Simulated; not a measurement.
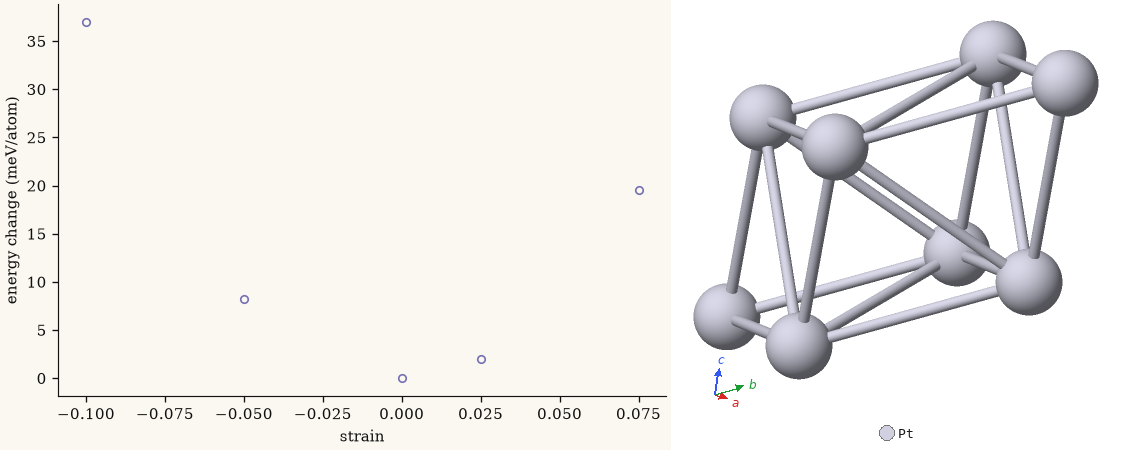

Plotted: energy change against strain for Pt, space group Fm-3m (No. 225). The cell is drawn beside the plot.

The given structure:
```
CELL_PARAMETERS angstrom
0.00000 1.98506 1.98506
1.98506 0.00000 1.98506
1.98506 1.98506 0.00000
ATOMIC_POSITIONS crystal
Pt 0.00000 0.00000 0.00000
```

Calculation: homogeneous strain of a crystal along one Voigt pattern with engineering shear, fractional coordinates fixed, by plane-wave density functional theory with PAW datasets, free energies less that of the undisturbed cell; scalar-relativistic. Level: PBE, no spin polarisation.

- wave cutoff: 420 eV
- k mesh: 26×26×26
- occupations: Gaussian
- smearing width: 0.15 eV
- k shift: (0, 0, 0) (mesh steps)
- start: relaxed
- strain pattern: (0, 0, 0, 0, 1, 0) (xx yy zz yz xz xy with engineering shear)

Q: Does the undistorted structure sit at the bottom of the curve?

A: Yes: the energy rises on both sides of the starting structure, which is therefore a minimum along this path.

Timing: 5 of the runs behind this (PBE single point) needed 4.4 to 20 s of wall time each (median 18 s), on 1 to 2 threads of Arm Neoverse V2 or Intel Xeon at 2.7 GHz. The hosts were shared, and the program was a development build.
